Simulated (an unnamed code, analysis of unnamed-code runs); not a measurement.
# CsCaF3 (Pm-3m), nudged elastic band: V_F hop (4.5 Å) (q = +1), part 2 of 3

How high is the barrier when F changes place in CsCaF3 (Pm-3m)? The case: V_F hop (4.5 Å), charge +1, in a cell of 60 host atoms with 1 F taken out.

unnamed code; plane-wave PAW DFT, PBEsol; nudged elastic band between two relaxed defect structures at fixed charge in a uniform background.

So far: Set-up; Relaxation of the start point, charge +1; Relaxation of the end point, charge +1.

**4. Nudged elastic band, charge +1**

5 movable images are laid between the ends on a pair-potential path, which keeps atoms from colliding in the first guess. Each image feels the true force across the path and a spring force along it. The highest image is set to climb to the top of the path.

This step: plane-wave PAW DFT, PBEsol; nudged elastic band between two relaxed defect structures at fixed charge in a uniform background.

File qp1.neb/input.yaml:

```yaml
crystal:
  lattice:
    - [8.98746481, 4.4937324, 0.0]
    - [-8.98746481, 8.98746481, 0.0]
    - [0.0, 0.0, 8.98746481]
  atoms:
    - { symbol: Cs, position: [-0.000133, 0.00313192, -0.00322255] }
    - { symbol: Cs, position: [0.32947845, 0.33203511, -0.0036327] }
    - { symbol: Cs, position: [0.66653025, 0.16332544, -0.00321445] }
    - { symbol: Ca, position: [-1.722e-05, 0.25096972, 0.24989893] }
    - { symbol: Ca, position: [0.3331993, 0.08323102, 0.24989762] }
    - { symbol: Ca, position: [0.65424696, 0.40487846, 0.24989341] }
    - { symbol: F, position: [0.16509602, 0.16577538, 0.24988576] }
    - { symbol: F, position: [0.50129901, 0.00068046, 0.24992438] }
    - { symbol: F, position: [0.84102134, 0.34727323, 0.24992403] }
    - { symbol: F, position: [0.17342673, 0.41411407, 0.24988267] }
    - { symbol: F, position: [0.4969194, 0.24785859, 0.24989236] }
    - { symbol: F, position: [0.83317775, 0.08321142, 0.24987502] }
    - { symbol: F, position: [-0.00127222, 0.24999929, -8.989e-05] }
    - { symbol: F, position: [0.33323253, 0.08323953, -0.00016045] }
    - { symbol: F, position: [0.67659953, 0.42684008, 0.00512459] }
    - { symbol: Cs, position: [-0.00015335, 0.00312332, 0.50300396] }
    - { symbol: Cs, position: [0.32948978, 0.33203668, 0.50342925] }
    - { symbol: Cs, position: [0.66652583, 0.16331876, 0.50299725] }
    - { symbol: Ca, position: [-0.00122914, 0.2493361, 0.74990335] }
    - { symbol: Ca, position: [0.33321008, 0.08323052, 0.74990174] }
    - { symbol: Ca, position: [0.66773051, 0.41784756, 0.74989836] }
    - { symbol: F, position: [0.16603952, 0.16659479, 0.74991969] }
    - { symbol: F, position: [0.50036657, -0.00015067, 0.74990538] }
    - { symbol: F, position: [0.83235934, 0.33291608, 0.74988166] }
    - { symbol: F, position: [0.16584184, 0.41648138, 0.7499036] }
    - { symbol: F, position: [0.50099654, 0.25105191, 0.74990147] }
    - { symbol: F, position: [0.83319524, 0.08321013, 0.74991388] }
    - { symbol: F, position: [-0.00123272, 0.24999362, 0.49989814] }
    - { symbol: F, position: [0.33322378, 0.08325223, 0.49996004] }
    - { symbol: F, position: [0.6765425, 0.42684335, 0.49466863] }
    - { symbol: Cs, position: [0.00587337, 0.49694401, -0.00873277] }
    - { symbol: Cs, position: [0.33689664, 0.83440662, -0.00363753] }
    - { symbol: Cs, position: [0.66051144, 0.66949856, -0.00870755] }
    - { symbol: Ca, position: [0.01214202, 0.76158658, 0.24989541] }
    - { symbol: Ca, position: [0.33316353, 0.58321321, 0.24989309] }
    - { symbol: Ca, position: [0.66637692, 0.91545044, 0.24990404] }
    - { symbol: F, position: [0.15048652, 0.65568998, 0.24987986] }
    - { symbol: F, position: [0.51585468, 0.51074136, 0.24990347] }
    - { symbol: F, position: [0.82533175, 0.81914487, 0.2499264] }
    - { symbol: F, position: [0.16945133, 0.91861677, 0.249902] }
    - { symbol: F, position: [0.4929139, 0.75231212, 0.24990933] }
    - { symbol: F, position: [-0.01012901, 0.73968101, 0.0051186] }
    - { symbol: F, position: [0.33317594, 0.58321137, 1.095e-05] }
    - { symbol: F, position: [0.66761034, 0.91640968, -8.516e-05] }
    - { symbol: Cs, position: [0.0058258, 0.49691361, 0.50852806] }
    - { symbol: Cs, position: [0.33688824, 0.83440682, 0.50343024] }
    - { symbol: Cs, position: [0.66051502, 0.66950186, 0.50853243] }
    - { symbol: Ca, position: [-0.00132395, 0.7486104, 0.7498974] }
    - { symbol: Ca, position: [0.33317915, 0.58321376, 0.74989711] }
    - { symbol: Ca, position: [0.66761276, 0.91708679, 0.74990818] }
    - { symbol: F, position: [0.16698157, 0.66704471, 0.74989849] }
    - { symbol: F, position: [0.49940881, 0.49940266, 0.74990827] }
    - { symbol: F, position: [0.83403609, 0.83352663, 0.74990775] }
    - { symbol: F, position: [0.16542582, 0.91540471, 0.74989088] }
    - { symbol: F, position: [0.50053726, 0.74993924, 0.7499007] }
    - { symbol: F, position: [0.83320901, 0.58322413, 0.74991223] }
    - { symbol: F, position: [-0.01013678, 0.73964643, 0.4946718] }
    - { symbol: F, position: [0.33315587, 0.58320016, 0.49977881] }
    - { symbol: F, position: [0.66761672, 0.91641384, 0.49989875] }
total_charge: 1
basis:
  ecutwfc: 420
  xc_grid: 2
hamiltonian:
  xc: pbesol
kpoints:
  mp_grid: { grid: [1, 1, 1], shift: [0.25, 0.25, 0.25] }
scf:
  occupations: { method: fixed }
  max_iter: 150
output:
  forces: true
neb:
  images: 5
  f_tol: 0.04
  climbing: true
  initial_path: idpp
  max_iterations: 45
  order_check: true
  final_atoms:
    - { symbol: Cs, position: [0.00346663, 0.00093065, -0.00365544] }
    - { symbol: Cs, position: [0.33307945, 0.32985152, -0.00320563] }
[... 3 atom lines left out ...]
    - { symbol: Ca, position: [0.66641809, 0.41737356, 0.24989791] }
[... 8 atom lines left out ...]
    - { symbol: F, position: [0.66518149, 0.41644219, -9.349e-05] }
[... 14 atom lines left out ...]
    - { symbol: F, position: [0.66518521, 0.41644368, 0.49989076] }
[... 2 atom lines left out ...]
    - { symbol: Cs, position: [0.67237766, 0.6633278, -0.00864065] }
    - { symbol: Ca, position: [-0.00031336, 0.74964861, 0.24989871] }
    - { symbol: Ca, position: [0.32076044, 0.57134997, 0.24990067] }
    - { symbol: Ca, position: [0.67863522, 0.92795342, 0.24989838] }
[... 1 atom line left out ...]
    - { symbol: F, position: [0.50745279, 0.51367815, 0.2499102] }
    - { symbol: F, position: [0.81717301, 0.82224037, 0.24989168] }
[... 1 atom line left out ...]
    - { symbol: F, position: [0.83966096, 0.58067499, 0.24989541] }
[... 5 atom lines left out ...]
    - { symbol: Cs, position: [0.67235894, 0.663316, 0.50843019] }
[... 9 atom lines left out ...]
    - { symbol: F, position: [-0.00031463, 0.74964318, 0.4997781] }
[... 1 atom line left out ...]
    - { symbol: F, position: [0.65643655, 0.90602837, 0.49465174] }
```

Launch:

```bash
$ dft run input.yaml --threads 32 --pin off --max-ram 84787MiB --backend cuda --events-out ev --progress --plain --runs-dir out --max-vram 78GiB
```

Numbers of over 12 decimals in the logs are rounded to 6 here.

The program printed:

```text
[...]
Warning: neb: disabling space-group detection — the band's intermediate images generally break the endpoint symmetry, so the full k-mesh is solved, and no spatial operation symmetrises the density, except that a semilocal band can use its path's symmetry [...]
[...]
parallel-image band execution: 3 concurrent image workers
NEB image 0
[...]
Crystal: 59 atoms, lattice volume = 1088.937 Å³
Basis set: ecut = 420 eV, 21293 PW (Γ), exchange–correlation on 144×180×128 points (8 copies of the dense FFT grid, shifted against one another)
Bands: 295, of which v1, the nominal top of the filled ones, is band 236 counted from 1 (235 counted from 0)
Symmetry: 1 space group operations
k-points: 1
[...]
SCF iter   1: F=—  HF=-116682.773117 eV  |F-HF|=—  |Δ(HF+E_count)|=         —  Δρ=6.40e-3  dr2=3.47e-1  ethr=1.77e-3  ⟨swp⟩=6.0  Hψ=879  notcnv=0  defer=57
[...]
SCF iter   2: F=—  HF=-116682.703249 eV  |F-HF|=—  |Δ(HF+E_count)|=   6.99e-2  Δρ=1.71e-3  dr2=4.02e-2  ethr=7.35e-5  ⟨swp⟩=4.0  Hψ=541  notcnv=0  defer=57
[...]
SCF iter   9: F=-116682.709124 eV  HF=-116682.709124 eV  |F-HF|=4.20e-8  |Δ(HF+E_count)|=   2.84e-7  Δρ=3.19e-6  dr2=6.56e-8  ethr=2.12e-11  ⟨swp⟩=4.0  Hψ=919  notcnv=0
SCF 1 converged in 9 iterations: F = -116682.709124 eV  dr2 = 6.56e-8
[...]
NSCF: frozen V_eff on 1 k-points
NEB image 6
[...]
SCF 2 converged in 9 iterations: F = -116682.709172 eV  dr2 = 6.53e-8
[...]
NEB end point (image 0): max|allowed force component| = 5.592e-3 eV/Å (the criterion of neb.relax_end_points is 1.000e-2)
[...]
SCF 3 converged in 10 iterations: F = -116682.122417 eV  dr2 = 6.33e-9
[...]
SCF 10 converged in 10 iterations: F = -116680.514081 eV  dr2 = 3.21e-8
[...]
SCF 17 converged in 8 iterations: F = -116682.444089 eV  dr2 = 8.99e-8
[...]
SCF 24 converged in 8 iterations: F = -116681.657043 eV  dr2 = 1.89e-8
[...]
SCF 31 converged in 6 iterations: F = -116681.658052 eV  dr2 = 9.27e-8
[...]
SCF 38 converged in 7 iterations: F = -116680.966678 eV  dr2 = 6.01e-8
[...]
SCF 45 converged in 6 iterations: F = -116681.665958 eV  dr2 = 3.35e-8
[...]
SCF 52 converged in 6 iterations: F = -116681.656369 eV  dr2 = 8.68e-8
[...]
SCF 59 converged in 6 iterations: F = -116682.463017 eV  dr2 = 7.92e-8
[...]
SCF 66 converged in 8 iterations: F = -116681.069329 eV  dr2 = 2.54e-8
[...]
SCF 73 converged in 8 iterations: F = -116682.420585 eV  dr2 = 4.78e-9
[...]
SCF 80 converged in 8 iterations: F = -116681.476595 eV  dr2 = 1.23e-8
[...]
SCF 87 converged in 8 iterations: F = -116681.564087 eV  dr2 = 6.96e-9
[...]
SCF 94 converged in 6 iterations: F = -116682.377405 eV  dr2 = 1.67e-8
[...]
SCF 101 converged in 9 iterations: F = -116681.211609 eV  dr2 = 2.53e-10
[...]
SCF 108 converged in 11 iterations: F = -116681.176751 eV  dr2 = 4.82e-11
[...]
SCF 115 converged in 9 iterations: F = -116681.214179 eV  dr2 = 5.36e-10
[...]
SCF 122 converged in 9 iterations: F = -116682.630277 eV  dr2 = 1.16e-8
[...]
SCF 129 converged in 8 iterations: F = -116681.230394 eV  dr2 = 6.25e-8
[...]
SCF 136 converged in 10 iterations: F = -116681.266707 eV  dr2 = 1.32e-8
[...]
SCF 143 converged in 10 iterations: F = -116681.195521 eV  dr2 = 3.87e-8
[...]
SCF 150 converged in 8 iterations: F = -116681.326842 eV  dr2 = 7.46e-8
[...]
- { symbol: Cs, position: [0.668858, 0.174251, -0.001413] }
    - { symbol: Ca, position: [-0.000617, 0.259753, 0.249928] }
    - { symbol: Ca, position: [0.337079, 0.086198, 0.249915] }
    - { symbol: Ca, position: [0.635968, 0.416735, 0.249381] }
    - { symbol: F, position: [0.164044, 0.168135, 0.249961] }
    - { symbol: F, position: [0.493052, -0.017329, 0.249972] }
    - { symbol: F, position: [0.833594, 0.354189, 0.250040] }
    - { symbol: F, position: [0.144264, 0.430238, 0.249966] }
    - { symbol: F, position: [0.519402, 0.236838, 0.249966] }
    - { symbol: F, position: [0.832363, 0.094812, 0.249977] }
    - { symbol: F, position: [-0.001199, 0.253321, -0.000393] }
    - { symbol: F, position: [0.333747, 0.082731, -0.000471] }
    - { symbol: F, position: [0.668356, 0.425813, 0.000906] }
    - { symbol: Cs, position: [0.005804, 0.006715, 0.502140] }
    - { symbol: Cs, position: [0.323947, 0.323505, 0.520161] }
    - { symbol: Cs, position: [0.668851, 0.174276, 0.501367] }
    - { symbol: Ca, position: [-0.002340, 0.251559, 0.749939] }
    - { symbol: Ca, position: [0.335810, 0.082778, 0.749926] }
    - { symbol: Ca, position: [0.667133, 0.418891, 0.749502] }
    - { symbol: F, position: [0.160648, 0.161169, 0.750014] }
    - { symbol: F, position: [0.503037, 0.001825, 0.749938] }
    - { symbol: F, position: [0.833246, 0.335771, 0.749941] }
    - { symbol: F, position: [0.165701, 0.420265, 0.749934] }
    - { symbol: F, position: [0.502024, 0.250467, 0.749936] }
    - { symbol: F, position: [0.832880, 0.085937, 0.749956] }
    - { symbol: F, position: [-0.001211, 0.253336, 0.500253] }
    - { symbol: F, position: [0.333757, 0.082698, 0.500308] }
    - { symbol: F, position: [0.668206, 0.425877, 0.497951] }
    - { symbol: Cs, position: [0.002084, 0.499747, -0.004984] }
    - { symbol: Cs, position: [0.334727, 0.835839, -0.006234] }
    - { symbol: Cs, position: [0.675292, 0.674187, -0.028766] }
    - { symbol: Ca, position: [0.017543, 0.762953, 0.249907] }
    - { symbol: Ca, position: [0.341814, 0.562704, 0.249365] }
    - { symbol: Ca, position: [0.685605, 0.931612, 0.249897] }
    - { symbol: F, position: [0.183269, 0.675036, 0.250095] }
    - { symbol: F, position: [0.413375, 0.416839, 0.250101] }
    - { symbol: F, position: [0.844375, 0.841006, 0.249959] }
    - { symbol: F, position: [0.171392, 0.921902, 0.249954] }
    - { symbol: F, position: [0.621643, 0.595275, 0.250264] }
    - { symbol: F, position: [-0.002178, 0.743078, 0.004501] }
    - { symbol: F, position: [0.351247, 0.593235, 0.004130] }
    - { symbol: F, position: [0.663778, 0.911712, 0.004394] }
    - { symbol: Cs, position: [0.002002, 0.499725, 0.504995] }
    - { symbol: Cs, position: [0.334754, 0.835828, 0.506184] }
    - { symbol: Cs, position: [0.675360, 0.674335, 0.529147] }
    - { symbol: Ca, position: [0.004328, 0.751158, 0.749919] }
    - { symbol: Ca, position: [0.336652, 0.586070, 0.749507] }
    - { symbol: Ca, position: [0.669556, 0.920791, 0.749901] }
    - { symbol: F, position: [0.170268, 0.668616, 0.749914] }
    - { symbol: F, position: [0.499245, 0.500495, 0.749813] }
    - { symbol: F, position: [0.844967, 0.843436, 0.750037] }
    - { symbol: F, position: [0.171690, 0.915238, 0.749928] }
    - { symbol: F, position: [0.500330, 0.754849, 0.750016] }
    - { symbol: F, position: [0.837904, 0.584902, 0.749975] }
    - { symbol: F, position: [-0.002150, 0.743054, 0.495314] }
    - { symbol: F, position: [0.351248, 0.593137, 0.494687] }
    - { symbol: F, position: [0.663741, 0.911738, 0.495392] }
```

Run time: 45 s. Hardware: 1 × NVIDIA GB200 with 32 threads of Arm Neoverse V2, shared host; peak memory 2.1 GiB.

Reading the cycles: dr2 is the Hartree energy of the density residual (eV), the measure of convergence; HF is the Harris–Foulkes estimate of the energy, which meets the free energy F at convergence.

The path, image by image:

```
image  path (Å)  energy (eV)      F41: x, y, z (Å)
    0     0.000       0.0000  -2.331, 8.976, 2.246
    1     1.124       0.3317  -1.615, 8.897, 2.247
    2     2.248       1.2529  -0.748, 8.478, 2.248
    3     3.373       1.4964   0.237, 8.144, 2.249
    4     4.344       1.0863   0.982, 8.567, 2.248
    5     5.316       0.2698   1.713, 8.910, 2.247
    6     6.288       0.0000   2.328, 8.992, 2.246
```

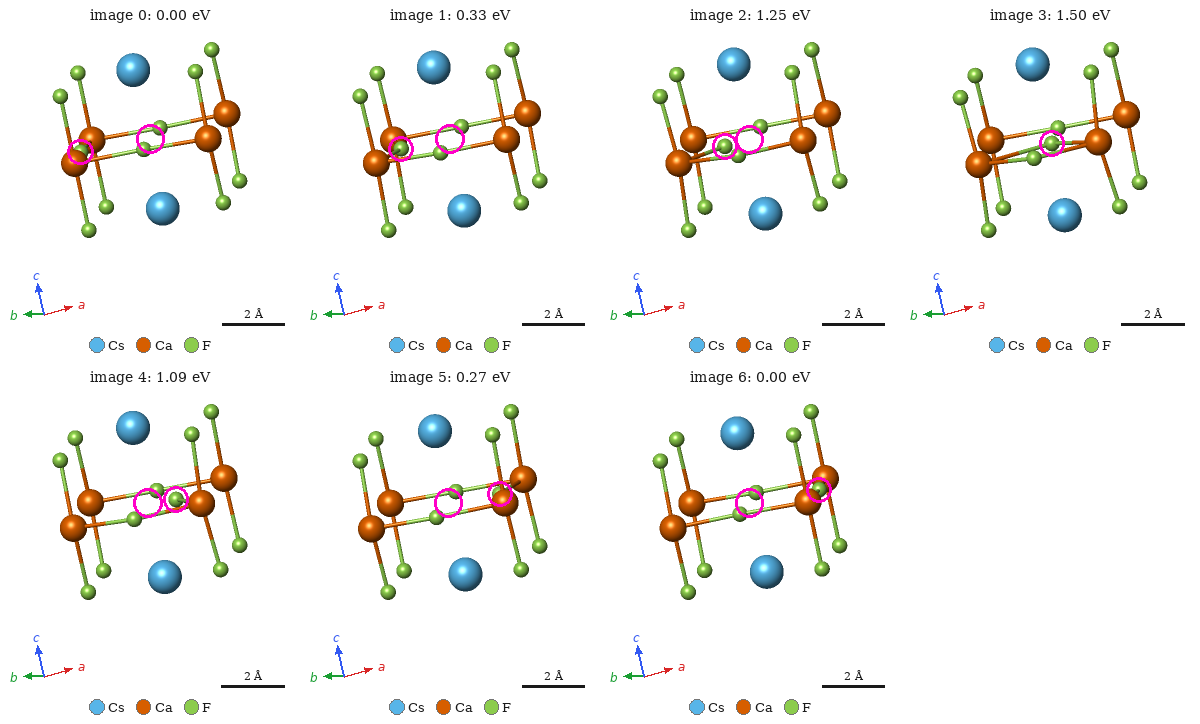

Images along the path; F41 is ringed. A ring with no atom in it marks the middle of the ideal hop.

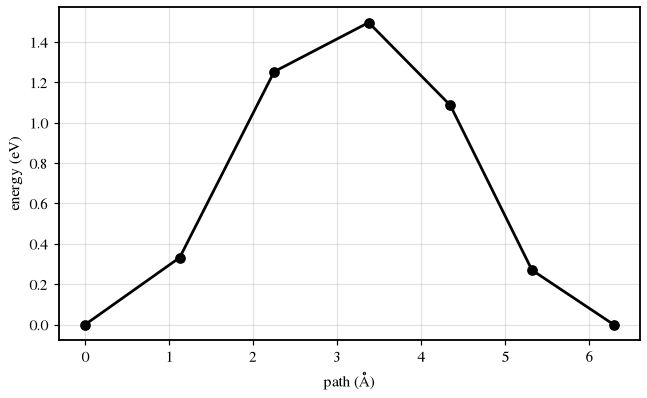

Energy along the path.

Numbers from this step:

```yaml
free_energy: -116681.2128 eV
barrier_forward: 1.496 eV
barrier_backward: 1.496 eV
end_less_start: -4.80e-5 eV
hop_length: 4.659 Å
```

Track of the atom that was set to move:

```
image   x (Å)  y (Å)  z (Å)  nearest neighbour  distance (Å)
    0  -2.331  8.976  2.246                 Ca         2.239
    1  -1.615  8.897  2.247                 Ca         2.253
    2  -0.748  8.478  2.248                 Ca         2.235
    3   0.237  8.144  2.249                 Ca         2.319
    4   0.982  8.567  2.248                 Ca         2.214
    5   1.713   8.91  2.247                 Ca         2.262
    6   2.328  8.992  2.246                 Ca         2.239
```

The band met its tolerance of 0.04 eV/Å after 20 iterations, with image 3 on top (the start counts as 0). F41, which moves farthest between the ends, has 2 Ca at 2.24 Å nearest at the start and 1 Ca at 2.32 Å and 1 F at 2.55 Å at the top. In at least one step between neighbouring images a covalent bond changes partner or an atom goes far. The images sample such a step coarsely, so the top may lie higher.

**5. Single point at the start point, PBEsol, denser k-mesh**

Three single points on a mesh of more k-points (start, top, end) test the sampling. The start is shown; top and end are run alike.

This step: plane-wave PAW DFT, PBEsol; single point of a defect supercell on a structure of the PBEsol path.

File qp1.start.mesh/input.yaml:

```yaml
crystal:
  lattice:
    - [8.98746481, 4.4937324, 0.0]
    - [-8.98746481, 8.98746481, 0.0]
    - [0.0, 0.0, 8.98746481]
  atoms:
    - { symbol: Cs, position: [-0.000133, 0.00313192, -0.00322255] }
    - { symbol: Cs, position: [0.32947845, 0.33203511, -0.0036327] }
[... 3 atom lines left out ...]
    - { symbol: Ca, position: [0.65424696, 0.40487846, 0.24989341] }
[... 8 atom lines left out ...]
    - { symbol: F, position: [0.67659953, 0.42684008, 0.00512459] }
[... 14 atom lines left out ...]
    - { symbol: F, position: [0.6765425, 0.42684335, 0.49466863] }
[... 2 atom lines left out ...]
    - { symbol: Cs, position: [0.66051144, 0.66949856, -0.00870755] }
    - { symbol: Ca, position: [0.01214202, 0.76158658, 0.24989541] }
    - { symbol: Ca, position: [0.33316353, 0.58321321, 0.24989309] }
    - { symbol: Ca, position: [0.66637692, 0.91545044, 0.24990404] }
[... 1 atom line left out ...]
    - { symbol: F, position: [0.51585468, 0.51074136, 0.24990347] }
    - { symbol: F, position: [0.82533175, 0.81914487, 0.2499264] }
[... 1 atom line left out ...]
    - { symbol: F, position: [0.4929139, 0.75231212, 0.24990933] }
[... 5 atom lines left out ...]
    - { symbol: Cs, position: [0.66051502, 0.66950186, 0.50853243] }
[... 9 atom lines left out ...]
    - { symbol: F, position: [-0.01013678, 0.73964643, 0.4946718] }
[... 1 atom line left out ...]
    - { symbol: F, position: [0.66761672, 0.91641384, 0.49989875] }
total_charge: 1
basis:
  ecutwfc: 420
  xc_grid: 2
hamiltonian:
  xc: pbesol
kpoints:
  mp_grid: { grid: [2, 2, 2], shift: [0.5, 0.5, 0.5] }
scf:
  occupations: { method: fixed }
  max_iter: 150
output:
  forces: true
  eigenvalues: true
checkpoint:
  write: "../qp1.start.mesh.run"
  compress: false
  write_wavefunctions: false
  write_every: 100000
```

The program printed:

```text
[...]
Crystal: 59 atoms, lattice volume = 1088.937 Å³
Basis set: ecut = 420 eV, 21293 PW (Γ), exchange–correlation on 144×180×128 points (8 copies of the dense FFT grid, shifted against one another)
Bands: 295, of which v1, the nominal top of the filled ones, is band 236 counted from 1 (235 counted from 0)
Symmetry: 1 space group operations
[...]
k-points: 4 of 8 (time reversal used)
[...]
SCF iter   1: F=—  HF=-116682.767545 eV  |F-HF|=—  |Δ(HF+E_count)|=         —  Δρ=6.42e-3  dr2=3.50e-1  ethr=1.77e-3  ⟨swp⟩=5.0  Hψ=3816  notcnv=0  defer=224
[...]
SCF iter   3: F=—  HF=-116682.694955 eV  |F-HF|=—  |Δ(HF+E_count)|=   1.12e-3  Δρ=6.86e-4  dr2=1.66e-2  ethr=8.68e-6  ⟨swp⟩=2.0  Hψ=1398  notcnv=0  defer=140
automatic band count: iteration 3 solves 273 bands in place of 295: the levels show a gap, and the empty bands left out lie too high to hold charge; the band table lists the bands solved (type scf.n_extra_bands for more)
SCF iter   4: F=—  HF=-116682.701182 eV  |F-HF|=—  |Δ(HF+E_count)|=   6.23e-3  Δρ=3.10e-4  dr2=2.97e-3  ethr=3.51e-6  ⟨swp⟩=4.0  Hψ=1702  notcnv=0  defer=140
[...]
SCF iter   8: F=—  HF=-116682.701826 eV  |F-HF|=—  |Δ(HF+E_count)|=   5.51e-6  Δρ=3.61e-6  dr2=1.48e-7  ethr=4.37e-10  ⟨swp⟩=2.0  Hψ=1872  notcnv=0  defer=140
[...]
SCF 1 converged in 9 iterations: F = -116682.701826 eV  dr2 = 6.60e-8
[...]
SCF converged after 9 iterations
[...]
```

Wall time 1.8 s (1 × NVIDIA GB200 with 32 threads); peak memory 1.4 GiB.

This step gave:

| Quantity | Value |
| --- | --- |
| free energy | -116682.7018 eV |

**6. Barrier from single points, PBEsol, denser k-mesh**

Analysis of the runs above: barrier from PBEsol single points on the PBEsol path.

It gives:

```yaml
barrier_forward: 1.494 eV
barrier_backward: 1.494 eV
end_less_start: -4.35e-5 eV
```

This gives 1.494 eV against the band's 1.496 eV (backward 1.494 against 1.496 eV). This mesh holds only the band's own point and its sign variants, so it tests the average over those and no finer sampling.

(Continued in part 3 of 3.)

[Logs are printed without paths, hosts, clocks, repeated set-up lines and the standing remarks that a program may print on its own settings, such as how far it seeks lower states.]

[Hosts, paths, dates, database ids (printed as entryN), source tags and the programs' standing remarks are cut or masked in the printed files.]
